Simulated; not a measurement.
# Geometry relaxation, with input and output: PtS₂ (part 1 of 2)

System: PtS₂ (slab, 6 atoms in the cell).
Method: DFT PBE+D3(BJ), scalar-relativistic, plane waves, PAW, PAW set soft_1, no spin polarisation.

The structure derives from an entry of the Crystallography Open Database. The input holds or restrains some coordinates. Forces given for the steps count only the free coordinates.

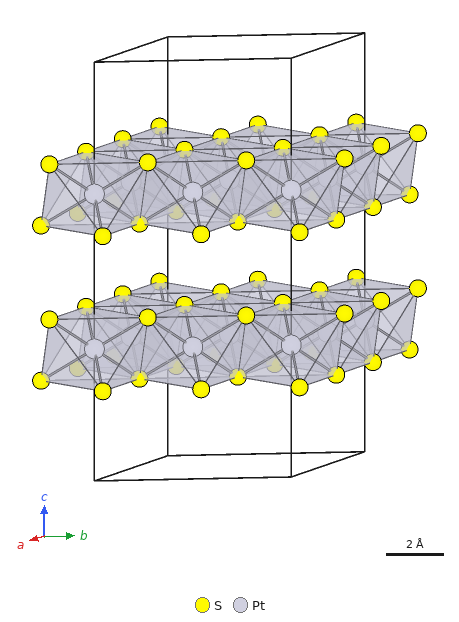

**Figure 1.** The structure as given in the input (polyhedral view of the 2 × 2 repeat of the cell, with the vacuum cut short, seen slightly off an axis; polyhedra are completed across the faces of the cell). An atom can appear more than once, as a periodic image.

The input
```yaml
crystal:
  lattice:
    - [3.5415277692, 0.0, 0.0]
    - [-1.7707638846, 3.0670530163, 0.0]
    - [0.0, 0.0, 22.4670602589]
  atoms:
    - { symbol: S, position: [0.6666666667, 0.3333333333, 0.200293227] }
    - { symbol: Pt, position: [0.0, 0.0, 0.2556512594] }
    - { symbol: S, position: [0.3333333333, 0.6666666667, 0.3106171518] }
    - { symbol: S, position: [0.6666666667, 1.3333333333, 0.4484872168] }
    - { symbol: Pt, position: [0.0, 1.0, 0.5034568778] }
    - { symbol: S, position: [0.3333333333, 1.6666666667, 0.5588144101] }
basis:
  ecutwfc: 420
kpoints:
  mp_grid: { grid: [9, 9, 1] }
hamiltonian:
  xc: pbe
  pseudopotentials: { kind: paw, paw: { folder: soft_1 } }
  dispersion: d3bj
scf:
  occupations: { method: gaussian, width: 0.05 }
output:
  forces: true
  eigenvalues: true
  write_density: true
  write_potential: true
  elf: true
  volumetric_format: npy
relax:
  adjacent_minimum: "off"
  f_tol: 0.003
  max_steps: 20
  constraints: [{ site: 0 }, { sites: [1, 2, 3, 4, 5], fix: xy }]
efield:
  axis: 3
  dipole_correction: true
  ramp_width: 0.04
```

Command:
```bash
dft run input.yaml --threads 1 --pin off --max-ram 3072MiB --backend cpu --events-out ev --progress --plain --runs-dir out
```

Log
```
Engine: dft, aarch64-unknown-linux-gnu
Pseudopotentials: kind: paw
Pseudopotential: S, paw, valence charge 6, recommended cutoff 420 eV (normal), [file]
Pseudopotential: Pt, paw, valence charge 18, recommended cutoff 420 eV (normal), [file]
Functional definition: PBE
  parameter kappa = 0.804
  parameter beta = 0.06672455060314922
  exchange = pbe_x(kappa = kappa, mu = beta*pi^2/3)
  correlation = pbe_c(beta = beta)
Crystal: 6 atoms, lattice volume = 244.038 Å³
Basis set: ecut = 420 eV, 4713 PW (Γ), exchange–correlation on 48×48×320 points (8 copies of the dense FFT grid, shifted against one another)
Bands: 36, of which v1, the nominal top of the filled ones, is band 30 counted from 1 (29 counted from 0)
Symmetry: 6 space group operations
k-points: 12 of 81 (time reversal used)
Non-local potential: S, projectors of the file, l = 0: 2, l = 1: 2, l = 2: 1
Non-local potential: Pt, projectors of the file, l = 0: 3, l = 1: 2, l = 2: 2, l = 3: 1
PAW form: soft (Blöchl's): semilocal exchange-correlation on the pseudo side does not see the compensation charge
PAW one-centre angular grid: S, 110 points (default); XC on 64 Gauss nodes
PAW one-centre angular grid: Pt, 590 points (default); XC on 64 Gauss nodes
Initial density: superposition of atomic densities (neutral atoms: chi_scale 0, normalization atom)
Initial wavefunctions: pseudopotential atomic-orbital guess
Functional: x = pbe(κ = 0.804, μ = 0.2195149727645171), c = pbe(β = 0.06672455060314922)
SCF iter   1: F=—  HF=-28664.479396 eV  |F-HF|=—  |Δ(HF+E_count)|=         —  Δρ=6.93e-2  dr2=1.44e1  ethr=3.10e-3  p=-0.000 e·Å  D=-4.32e-6 V/Å  ΔV_dip=0.00 eV  dr2_dipole=2.62e-7  V_vac-E_F(+/−)=4.74/4.74 eV  ⟨swp⟩=11.2  Hψ=2403  notcnv=0
efield: sawtooth ramp at fractional position 0.8596 (placed from the atoms, in the widest stretch of the axis that holds none; the zero of the levels goes with the place), width 0.0400; the density the first Hamiltonian is built on has a dipole p = -0.000 e·Å; the dipole correction subtracts the counter field D = -4.32e-6 V/Å, which shifts the + side's vacuum level by +0.00 eV against the − side's; the planar-averaged density in the ramp window peaks in size at 5.9e-6 e/Å³
preconditioner: auto → Resta (q_TF=auto, 2.159 Å⁻¹)  ε∞=4.4  [insulator: Δε(μ)=1.526 eV  Ē_g=8.512 eV  σ=0.050 eV  W_gap=1.00  n_scr=44 (ndim 8)  ℏωp=15.8 eV  f_vac=0.500  D(μ)=0.00/eV (n_scr^D=0)  ε∞_Penn≈4.4  vacuum switching on, ρ_ref=5.3e-3 e/Å³]
SCF iter   2: F=—  HF=-28662.262985 eV  |F-HF|=—  |Δ(HF+E_count)|=    2.22e0  Δρ=2.71e-2  dr2=2.47e0  ethr=3.10e-3  p=0.000 e·Å  D=6.16e-5 V/Å  ΔV_dip=-0.00 eV  dr2_dipole=1.16e-6  V_vac-E_F(+/−)=5.75/5.75 eV  ⟨swp⟩=3.8  Hψ=1184  notcnv=0  defer=24
SCF iter   3: F=—  HF=-28661.822301 eV  |F-HF|=—  |Δ(HF+E_count)|=   4.41e-1  Δρ=1.30e-2  dr2=1.53e-1  ethr=3.10e-3  p=-0.000 e·Å  D=-4.00e-5 V/Å  ΔV_dip=0.00 eV  dr2_dipole=1.63e-7  V_vac-E_F(+/−)=5.49/5.49 eV  ⟨swp⟩=2.8  Hψ=733  notcnv=0  defer=24
SCF iter   4: F=—  HF=-28661.817747 eV  |F-HF|=—  |Δ(HF+E_count)|=   4.55e-3  Δρ=1.57e-3  dr2=1.66e-2  ethr=2.55e-4  p=0.000 e·Å  D=2.41e-4 V/Å  ΔV_dip=-0.01 eV  dr2_dipole=1.07e-5  V_vac-E_F(+/−)=5.35/5.36 eV  ⟨swp⟩=2.4  Hψ=686  notcnv=0  defer=24
SCF iter   5: F=—  HF=-28661.817369 eV  |F-HF|=—  |Δ(HF+E_count)|=   3.78e-4  Δρ=9.11e-4  dr2=1.02e-2  ethr=2.77e-5  p=-0.000 e·Å  D=-2.74e-4 V/Å  ΔV_dip=0.01 eV  dr2_dipole=1.30e-5  V_vac-E_F(+/−)=5.31/5.31 eV  ⟨swp⟩=2.2  Hψ=608  notcnv=0  defer=24
SCF iter   6: F=—  HF=-28661.816780 eV  |F-HF|=—  |Δ(HF+E_count)|=   5.89e-4  Δρ=2.67e-4  dr2=2.31e-4  ethr=1.70e-5  p=0.000 e·Å  D=6.72e-6 V/Å  ΔV_dip=-0.00 eV  dr2_dipole=3.14e-11  V_vac-E_F(+/−)=5.33/5.33 eV  ⟨swp⟩=1.5  Hψ=440  notcnv=0  defer=24
SCF iter   7: F=—  HF=-28661.817006 eV  |F-HF|=—  |Δ(HF+E_count)|=   2.26e-4  Δρ=1.08e-4  dr2=6.77e-5  ethr=3.84e-7  p=-0.000 e·Å  D=-5.70e-5 V/Å  ΔV_dip=0.00 eV  dr2_dipole=5.76e-7  V_vac-E_F(+/−)=5.32/5.32 eV  ⟨swp⟩=2.2  Hψ=706  notcnv=0  defer=24
SCF iter   8: F=—  HF=-28661.817015 eV  |F-HF|=—  |Δ(HF+E_count)|=   9.03e-6  Δρ=3.15e-5  dr2=9.57e-6  ethr=1.13e-7  p=0.000 e·Å  D=1.33e-4 V/Å  ΔV_dip=-0.00 eV  dr2_dipole=3.38e-6  V_vac-E_F(+/−)=5.31/5.32 eV  ⟨swp⟩=2.2  Hψ=592  notcnv=0  defer=24
SCF iter   9: F=—  HF=-28661.817016 eV  |F-HF|=—  |Δ(HF+E_count)|=   8.71e-7  Δρ=2.51e-5  dr2=7.24e-6  ethr=1.60e-8  p=-0.000 e·Å  D=-1.31e-4 V/Å  ΔV_dip=0.00 eV  dr2_dipole=2.89e-6  V_vac-E_F(+/−)=5.32/5.31 eV  ⟨swp⟩=2.2  Hψ=632  notcnv=0  defer=24
SCF iter  10: F=—  HF=-28661.817015 eV  |F-HF|=—  |Δ(HF+E_count)|=   5.34e-7  Δρ=1.17e-5  dr2=1.43e-6  ethr=1.21e-8  p=-0.000 e·Å  D=-5.56e-5 V/Å  ΔV_dip=0.00 eV  dr2_dipole=5.12e-7  V_vac-E_F(+/−)=5.32/5.31 eV  ⟨swp⟩=1.2  Hψ=413  notcnv=0  defer=24
SCF iter  11: F=-28661.817015 eV  HF=-28661.817015 eV  |F-HF|=5.95e-8  |Δ(HF+E_count)|=   1.11e-7  Δρ=2.70e-6  dr2=5.82e-8  ethr=3.75e-10  p=-0.000 e·Å  D=-1.14e-5 V/Å  ΔV_dip=0.00 eV  dr2_dipole=1.71e-8  V_vac-E_F(+/−)=5.32/5.31 eV  ⟨swp⟩=19.2  Hψ=4035  notcnv=0
SCF 1 converged in 11 iterations: F = -28661.817015 eV  dr2 = 5.82e-8
  greatest PAW one-centre occupation: 1.000 electrons in one spin orbital (limit 2), on the Pt atom at site 1 (counted from 0), in its partial waves of l = 0
relax step   1: F+E_penalty+E_count = -28661.81701514 eV  Δ(F+E_penalty+E_count) = +0.000e0 eV  max|allowed force component| = 9.366e-2 eV/Å  Δτ_max = 0.0000 Å  (11 SCF iters, dr2 threshold 2.25e-7 eV, accepted)
Initial density: handed on by an earlier stage of this run
Initial wavefunctions: those handed on with the density
iter 1 solved again at ethr=3.61e-4 eV; its pass at ethr=3.10e-3 eV (dr2=2.17e-1 eV) is discarded
SCF iter   1: F=—  HF=-28661.844806 eV  |F-HF|=—  |Δ(HF+E_count)|=         —  Δρ=1.75e-2  dr2=2.09e-1  ethr=3.61e-4  p=-0.000 e·Å  D=-1.02e-5 V/Å  ΔV_dip=0.00 eV  dr2_dipole=5.06e-4  V_vac-E_F(+/−)=5.26/5.26 eV  ⟨swp⟩=2.0  Hψ=2015  notcnv=0  defer=24
efield: sawtooth ramp at fractional position 0.8596 (handed on by an earlier solve), width 0.0400; the density the first Hamiltonian is built on has a dipole p = -0.000 e·Å; the dipole correction subtracts the counter field D = -1.02e-5 V/Å, which shifts the + side's vacuum level by +0.00 eV against the − side's; the planar-averaged density in the ramp window peaks in size at 8.1e-6 e/Å³
preconditioner: auto → Resta (q_TF=auto, 2.159 Å⁻¹)  ε∞=4.5  [insulator: Δε(μ)=1.227 eV  Ē_g=8.450 eV  σ=0.050 eV  W_gap=1.00  n_scr=44 (ndim 8)  ℏωp=15.8 eV  f_vac=0.516  D(μ)=0.00/eV (n_scr^D=0)  ε∞_Penn≈4.5  vacuum switching on, ρ_ref=5.2e-3 e/Å³]
SCF iter   2: F=—  HF=-28661.840510 eV  |F-HF|=—  |Δ(HF+E_count)|=   4.30e-3  Δρ=9.32e-3  dr2=6.04e-2  ethr=3.48e-4  p=-0.004 e·Å  D=-3.18e-3 V/Å  ΔV_dip=0.07 eV  dr2_dipole=1.07e-3  V_vac-E_F(+/−)=5.35/5.28 eV  ⟨swp⟩=2.2  Hψ=619  notcnv=0  defer=24
SCF iter   3: F=—  HF=-28661.849223 eV  |F-HF|=—  |Δ(HF+E_count)|=   8.71e-3  Δρ=3.00e-3  dr2=6.29e-2  ethr=1.01e-4  p=0.008 e·Å  D=5.62e-3 V/Å  ΔV_dip=-0.13 eV  dr2_dipole=5.12e-3  V_vac-E_F(+/−)=5.15/5.28 eV  ⟨swp⟩=2.4  Hψ=672  notcnv=0  defer=24
SCF iter   4: F=—  HF=-28661.843859 eV  |F-HF|=—  |Δ(HF+E_count)|=   5.36e-3  Δρ=6.97e-4  dr2=1.90e-3  ethr=1.01e-4  p=-0.001 e·Å  D=-5.19e-4 V/Å  ΔV_dip=0.01 eV  dr2_dipole=1.83e-4  V_vac-E_F(+/−)=5.28/5.27 eV  ⟨swp⟩=2.0  Hψ=470  notcnv=0  defer=24
SCF iter   5: F=—  HF=-28661.843778 eV  |F-HF|=—  |Δ(HF+E_count)|=   8.16e-5  Δρ=2.70e-4  dr2=2.52e-4  ethr=3.17e-6  p=0.001 e·Å  D=7.20e-4 V/Å  ΔV_dip=-0.02 eV  dr2_dipole=2.32e-5  V_vac-E_F(+/−)=5.27/5.28 eV  ⟨swp⟩=2.1  Hψ=676  notcnv=0  defer=24
SCF iter   6: F=—  HF=-28661.843803 eV  |F-HF|=—  |Δ(HF+E_count)|=   2.53e-5  Δρ=9.85e-5  dr2=6.12e-5  ethr=4.21e-7  p=0.000 e·Å  D=5.23e-5 V/Å  ΔV_dip=-0.00 eV  dr2_dipole=1.02e-5  V_vac-E_F(+/−)=5.27/5.27 eV  ⟨swp⟩=2.2  Hψ=619  notcnv=0  defer=24
SCF iter   7: F=—  HF=-28661.843801 eV  |F-HF|=—  |Δ(HF+E_count)|=   1.72e-6  Δρ=4.58e-5  dr2=6.18e-6  ethr=1.02e-7  p=0.000 e·Å  D=3.20e-4 V/Å  ΔV_dip=-0.01 eV  dr2_dipole=1.07e-6  V_vac-E_F(+/−)=5.27/5.28 eV  ⟨swp⟩=2.2  Hψ=565  notcnv=0  defer=24
SCF iter   8: F=—  HF=-28661.843804 eV  |F-HF|=—  |Δ(HF+E_count)|=   3.02e-6  Δρ=1.34e-5  dr2=7.39e-7  ethr=1.03e-8  p=0.000 e·Å  D=2.12e-4 V/Å  ΔV_dip=-0.00 eV  dr2_dipole=8.04e-8  V_vac-E_F(+/−)=5.27/5.28 eV  ⟨swp⟩=2.0  Hψ=650  notcnv=0  defer=24
SCF iter   9: F=-28661.843805 eV  HF=-28661.843805 eV  |F-HF|=1.23e-7  |Δ(HF+E_count)|=   4.16e-7  Δρ=6.33e-6  dr2=1.86e-7  ethr=9.14e-10  p=0.000 e·Å  D=1.71e-4 V/Å  ΔV_dip=-0.00 eV  dr2_dipole=4.35e-9  V_vac-E_F(+/−)=5.27/5.28 eV  ⟨swp⟩=20.0  Hψ=4052  notcnv=0
SCF 2 converged in 9 iterations: F = -28661.843805 eV  dr2 = 1.86e-7
[... from here on the iterations of each SCF are left out, up to the last one ...]
relax step   2: F+E_penalty+E_count = -28661.84380471 eV  Δ(F+E_penalty+E_count) = -2.679e-2 eV  max|allowed force component| = 8.740e-2 eV/Å  Δτ_max = 0.1915 Å  (9 SCF iters, dr2 threshold 5.48e-7 eV, accepted)
efield: sawtooth ramp at fractional position 0.8596 (handed on by an earlier solve), width 0.0400; the density the first Hamiltonian is built on has a dipole p = 0.000 e·Å; the dipole correction subtracts the counter field D = 1.75e-4 V/Å, which shifts the + side's vacuum level by -0.00 eV against the − side's; the planar-averaged density in the ramp window peaks in size at 2.7e-6 e/Å³
preconditioner: auto → Resta (q_TF=auto, 2.159 Å⁻¹)  ε∞=4.5  [insulator: Δε(μ)=1.108 eV  Ē_g=8.480 eV  σ=0.050 eV  W_gap=1.00  n_scr=44 (ndim 8)  ℏωp=15.8 eV  f_vac=0.524  D(μ)=0.00/eV (n_scr^D=0)  ε∞_Penn≈4.5  vacuum switching on, ρ_ref=5.2e-3 e/Å³]
SCF 3 converged in 11 iterations: F = -28661.867628 eV  dr2 = 3.30e-9
relax step   3: F+E_penalty+E_count = -28661.86762759 eV  Δ(F+E_penalty+E_count) = -2.382e-2 eV  max|allowed force component| = 6.991e-2 eV/Å  Δτ_max = 0.1990 Å  (11 SCF iters, dr2 threshold 4.77e-7 eV, accepted)
efield: sawtooth ramp at fractional position 0.8596 (handed on by an earlier solve), width 0.0400; the density the first Hamiltonian is built on has a dipole p = 0.000 e·Å; the dipole correction subtracts the counter field D = 1.50e-4 V/Å, which shifts the + side's vacuum level by -0.00 eV against the − side's; the planar-averaged density in the ramp window peaks in size at 6.0e-6 e/Å³
preconditioner: auto → Resta (q_TF=auto, 2.159 Å⁻¹)  ε∞=4.4  [insulator: Δε(μ)=0.988 eV  Ē_g=8.519 eV  σ=0.050 eV  W_gap=1.00  n_scr=44 (ndim 8)  ℏωp=15.8 eV  f_vac=0.533  D(μ)=0.00/eV (n_scr^D=0)  ε∞_Penn≈4.4  vacuum switching on, ρ_ref=5.3e-3 e/Å³]
SCF 4 converged in 9 iterations: F = -28661.884479 eV  dr2 = 3.39e-7
relax step   4: F+E_penalty+E_count = -28661.88447851 eV  Δ(F+E_penalty+E_count) = -1.685e-2 eV  max|allowed force component| = 3.360e-2 eV/Å  Δτ_max = 0.1936 Å  (9 SCF iters, dr2 threshold 3.13e-6 eV, accepted)
efield: sawtooth ramp at fractional position 0.8596 (handed on by an earlier solve), width 0.0400; the density the first Hamiltonian is built on has a dipole p = 0.000 e·Å; the dipole correction subtracts the counter field D = 1.21e-4 V/Å, which shifts the + side's vacuum level by -0.00 eV against the − side's; the planar-averaged density in the ramp window peaks in size at 7.7e-6 e/Å³
preconditioner: auto → Resta (q_TF=auto, 2.159 Å⁻¹)  ε∞=4.4  [insulator: Δε(μ)=0.884 eV  Ē_g=8.568 eV  σ=0.050 eV  W_gap=1.00  n_scr=44 (ndim 8)  ℏωp=15.8 eV  f_vac=0.541  D(μ)=0.00/eV (n_scr^D=0)  ε∞_Penn≈4.4  vacuum switching on, ρ_ref=5.3e-3 e/Å³]
SCF 5 converged in 10 iterations: F = -28661.890859 eV  dr2 = 1.69e-8
relax step   5: F+E_penalty+E_count = -28661.89085895 eV  Δ(F+E_penalty+E_count) = -6.380e-3 eV  max|allowed force component| = 1.938e-2 eV/Å  Δτ_max = 0.1946 Å  (10 SCF iters, dr2 threshold 2.61e-7 eV, accepted)
efield: sawtooth ramp at fractional position 0.8596 (handed on by an earlier solve), width 0.0400; the density the first Hamiltonian is built on has a dipole p = 0.000 e·Å; the dipole correction subtracts the counter field D = 3.74e-5 V/Å, which shifts the + side's vacuum level by -0.00 eV against the − side's; the planar-averaged density in the ramp window peaks in size at 6.9e-6 e/Å³
preconditioner: auto → Resta (q_TF=auto, 2.159 Å⁻¹)  ε∞=4.4  [insulator: Δε(μ)=0.914 eV  Ē_g=8.597 eV  σ=0.050 eV  W_gap=1.00  n_scr=44 (ndim 8)  ℏωp=15.8 eV  f_vac=0.540  D(μ)=0.00/eV (n_scr^D=0)  ε∞_Penn≈4.4  vacuum switching on, ρ_ref=5.4e-3 e/Å³]
SCF 6 converged in 8 iterations: F = -28661.889124 eV  dr2 = 2.63e-8
relax step   6: F+E_penalty+E_count = -28661.88912362 eV  Δ(F+E_penalty+E_count) = +1.735e-3 eV  max|allowed force component| = 1.396e-1 eV/Å  Δτ_max = 0.0241 Å  (8 SCF iters, dr2 threshold 8.67e-8 eV, rejected (line search))
efield: sawtooth ramp at fractional position 0.8596 (handed on by an earlier solve), width 0.0400; the density the first Hamiltonian is built on has a dipole p = -0.000 e·Å; the dipole correction subtracts the counter field D = -2.08e-4 V/Å, which shifts the + side's vacuum level by +0.00 eV against the − side's; the planar-averaged density in the ramp window peaks in size at 7.1e-6 e/Å³
preconditioner: auto → Resta (q_TF=auto, 2.159 Å⁻¹)  ε∞=4.4  [insulator: Δε(μ)=0.887 eV  Ē_g=8.569 eV  σ=0.050 eV  W_gap=1.00  n_scr=44 (ndim 8)  ℏωp=15.8 eV  f_vac=0.540  D(μ)=0.00/eV (n_scr^D=0)  ε∞_Penn≈4.4  vacuum switching on, ρ_ref=5.3e-3 e/Å³]
SCF 7 converged in 8 iterations: F = -28661.890935 eV  dr2 = 4.51e-8
relax step   7: F+E_penalty+E_count = -28661.89093473 eV  Δ(F+E_penalty+E_count) = -7.578e-5 eV  max|allowed force component| = 7.589e-4 eV/Å  Δτ_max = 0.0078 Å  (8 SCF iters, dr2 threshold 8.67e-8 eV, accepted)
efield: sawtooth ramp at fractional position 0.8596 (handed on by an earlier solve), width 0.0400; the density the first Hamiltonian is built on has a dipole p = 0.000 e·Å; the dipole correction subtracts the counter field D = 2.04e-8 V/Å, which shifts the + side's vacuum level by -0.00 eV against the − side's; the planar-averaged density in the ramp window peaks in size at 7.1e-6 e/Å³
preconditioner: auto → Resta (q_TF=auto, 2.159 Å⁻¹)  ε∞=4.4  [insulator: Δε(μ)=0.892 eV  Ē_g=8.568 eV  σ=0.050 eV  W_gap=1.00  n_scr=44 (ndim 8)  ℏωp=15.8 eV  f_vac=0.540  D(μ)=0.00/eV (n_scr^D=0)  ε∞_Penn≈4.4  vacuum switching on, ρ_ref=5.3e-3 e/Å³]
SCF 8 converged in 4 iterations: F = -28661.890935 eV  dr2 = 1.02e-9
relax step   8: F+E_penalty+E_count = -28661.89093475 eV  Δ(F+E_penalty+E_count) = -2.341e-8 eV  max|allowed force component| = 7.653e-4 eV/Å  Δτ_max = 0.0000 Å  (4 SCF iters, accepted)
SCF iter   1: F=—  HF=-28661.890914 eV  |F-HF|=—  |Δ(HF+E_count)|=         —  Δρ=3.52e-4  dr2=8.22e-5  ethr=1.35e-6  p=-0.000 e·Å  D=-4.50e-6 V/Å  ΔV_dip=0.00 eV  dr2_dipole=4.19e-7  V_vac-E_F(+/−)=5.07/5.07 eV  ⟨swp⟩=2.0  Hψ=888  notcnv=0  defer=23
efield: sawtooth ramp at fractional position 0.8596 (handed on by an earlier solve), width 0.0400; the density the first Hamiltonian is built on has a dipole p = -0.000 e·Å; the dipole correction subtracts the counter field D = -4.50e-6 V/Å, which shifts the + side's vacuum level by +0.00 eV against the − side's; the planar-averaged density in the ramp window peaks in size at 7.0e-6 e/Å³
preconditioner: auto → Resta (q_TF=auto, 2.159 Å⁻¹)  ε∞=4.4  [insulator: Δε(μ)=0.894 eV  Ē_g=8.567 eV  σ=0.050 eV  W_gap=1.00  n_scr=44 (ndim 8)  ℏωp=15.8 eV  f_vac=0.539  D(μ)=0.00/eV (n_scr^D=0)  ε∞_Penn≈4.4  vacuum switching on, ρ_ref=5.3e-3 e/Å³]
SCF iter   2: F=—  HF=-28661.890882 eV  |F-HF|=—  |Δ(HF+E_count)|=   3.17e-5  Δρ=1.92e-4  dr2=2.62e-5  ethr=1.37e-7  p=0.000 e·Å  D=8.17e-5 V/Å  ΔV_dip=-0.00 eV  dr2_dipole=1.13e-6  V_vac-E_F(+/−)=5.07/5.07 eV  ⟨swp⟩=2.0  Hψ=724  notcnv=0  defer=24
SCF iter   3: F=—  HF=-28661.890891 eV  |F-HF|=—  |Δ(HF+E_count)|=   8.36e-6  Δρ=5.90e-5  dr2=3.12e-5  ethr=4.36e-8  p=-0.000 e·Å  D=-1.87e-4 V/Å  ΔV_dip=0.00 eV  dr2_dipole=7.32e-6  V_vac-E_F(+/−)=5.07/5.07 eV  ⟨swp⟩=2.2  Hψ=562  notcnv=0  defer=24
SCF iter   4: F=—  HF=-28661.890888 eV  |F-HF|=—  |Δ(HF+E_count)|=   2.15e-6  Δρ=1.21e-5  dr2=1.27e-6  ethr=4.36e-8  p=0.000 e·Å  D=3.74e-5 V/Å  ΔV_dip=-0.00 eV  dr2_dipole=3.80e-7  V_vac-E_F(+/−)=5.07/5.07 eV  ⟨swp⟩=2.0  Hψ=449  notcnv=0  defer=24
SCF iter   5: F=—  HF=-28661.890938 eV  |F-HF|=—  |Δ(HF+E_count)|=   4.93e-5  Δρ=7.79e-6  dr2=3.88e-7  ethr=2.11e-9  p=-0.000 e·Å  D=-1.75e-5 V/Å  ΔV_dip=0.00 eV  dr2_dipole=1.68e-8  V_vac-E_F(+/−)=5.07/5.07 eV  ⟨swp⟩=2.1  Hψ=606  notcnv=0  defer=24
SCF iter   6: F=—  HF=-28661.890938 eV  |F-HF|=—  |Δ(HF+E_count)|=   3.58e-8  Δρ=2.71e-6  dr2=3.14e-8  ethr=6.47e-10  p=-0.000 e·Å  D=-8.17e-6 V/Å  ΔV_dip=0.00 eV  dr2_dipole=5.73e-10  V_vac-E_F(+/−)=5.07/5.07 eV  ⟨swp⟩=2.2  Hψ=596  notcnv=0  defer=24
SCF iter   7: F=-28661.890938 eV  HF=-28661.890938 eV  |F-HF|=1.32e-9  |Δ(HF+E_count)|=   1.58e-9  Δρ=9.38e-7  dr2=2.86e-9  ethr=1.50e-11  p=-0.000 e·Å  D=-5.81e-6 V/Å  ΔV_dip=0.00 eV  dr2_dipole=2.99e-10  V_vac-E_F(+/−)=5.07/5.07 eV  ⟨swp⟩=16.1  Hψ=3506  notcnv=0
SCF 9 converged in 7 iterations: F = -28661.890938 eV  dr2 = 2.86e-9
relax step   9: F+E_penalty+E_count = -28661.89093766 eV  Δ(F+E_penalty+E_count) = -2.909e-6 eV  max|allowed force component| = 3.811e-4 eV/Å  Δτ_max = 0.0037 Å  (7 SCF iters, accepted)
```

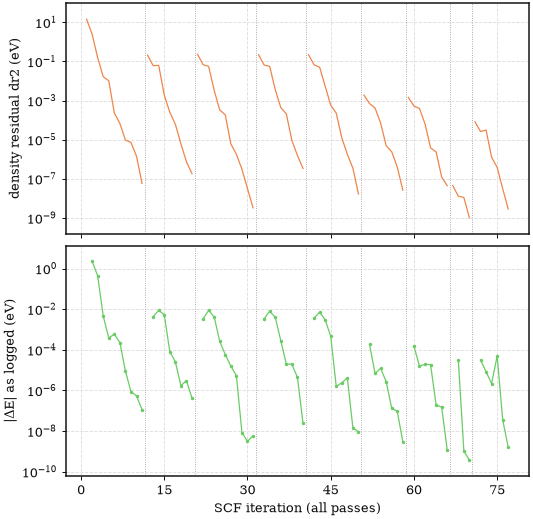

**Figure 2.** Convergence of the self-consistent field: density residual dr2 and size of the energy change against the SCF iteration. The dotted lines part the SCF passes of the relaxation: geometry steps, rejected trials and re-solves on a re-selected basis. The 9 passes take 4 to 11 iterations each, 77 in all.

Run time: the PBE+D3(BJ) relaxation behind this (6 atoms in its input) took 2 min on one thread of Arm Neoverse V1, with a peak memory of 0.44 GiB. The host was shared, so the time is rough. The program was a development build.
